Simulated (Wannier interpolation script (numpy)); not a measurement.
# Spin Hall conductivity of AgAu

AgAu (space group R3̄m, No. 166), with a = 2.915 Å and c = 14.192 Å. The sum runs over 48 × 48 × 48 k-points of a Wannier model, built from a PBEsol run with spin–orbit coupling in the unnamed code on 6 × 6 × 6 points, with Fermi occupations at 100 K. Here σ^z_xy means spin along z carried along x by a field along y, in units of (ħ/e) S/cm; papers that use ħ/2e print twice the number. Here x lies along a and z along c.

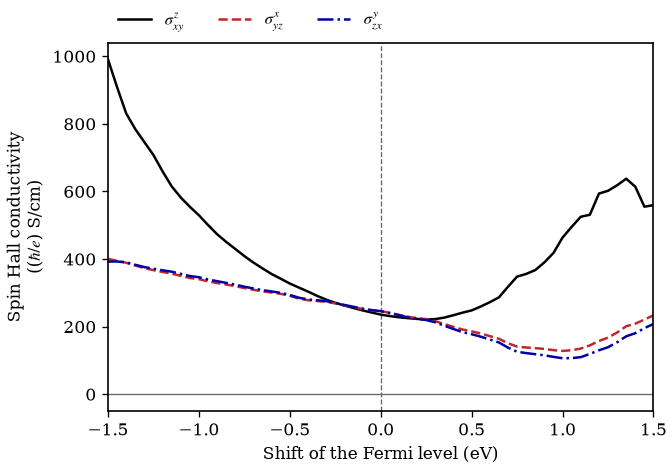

At the Fermi level the component σ^z_xy is 236 (ħ/e) S/cm. Moving the Fermi level by 0.1 eV either way leaves it at 228 to 248 (ħ/e) S/cm. σ^z_xy keeps its sign over the range shown. σ^z_xy lies farthest from zero at −1.50 eV, the edge of the range, with 991 (ħ/e) S/cm. Other potentials or Wannier functions can move such values by a tenth or more. Small kinks in the curve can come from the finite mesh. The other components shown are σ^x_yz = 246 and σ^y_zx = 246 (ħ/e) S/cm at the Fermi level. The shift moves the filling alone; the bands stay those of the pure crystal. What impurities add to the effect isn't part of this sum. The run says nothing on whether this crystal structure is the stable one.

Unless a measurement is named, the values are calculated.

The run (Wannier interpolation script, sums over meshes up to 48×48×48, PBEsol, spin-orbit, AgAu, 2 atoms, k-mesh 6×6×6, cutoff 420 eV) took 1.7 min on 4 threads of Intel Xeon Platinum 8488C (Sapphire Rapids), shared host. The earlier runs whose files it reads are not counted.
